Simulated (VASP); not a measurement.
# How the atoms of SnO₂ vibrate

SnO₂ in the tetragonal space group P4₂/mnm; a = 4.773 Å and c = 3.216 Å. Drawn are two of the zone-centre modes. The arrows give direction and relative size of each atom's displacement. Modes computed with PBEsol in VASP (6 × 6 × 6 k-points), at the computed lattice constants.

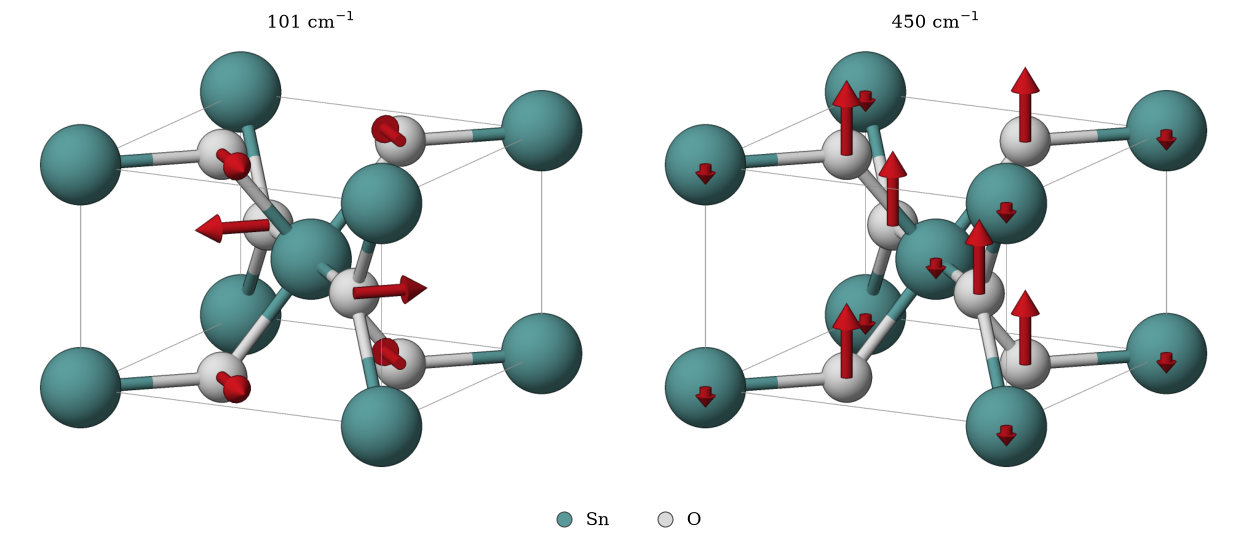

The mode at 101 cm⁻¹: the Sn atoms stay at rest and the O atoms move. It absorbs no infrared light. The mode at 450 cm⁻¹: O has 79 % of the kinetic energy. It absorbs infrared light. For polar vibrations these are the transverse frequencies; the longitudinal partner, which the crystal's own electric field lifts, lies higher.

Measured cost: 5.4 min on 4 MPI ranks of AMD EPYC 9R45 (Zen 5), shared host (VASP, DFPT phonons and dielectric response, PBEsol, SnO2, 6 atoms, k-mesh 6×6×6, cutoff 520 eV).
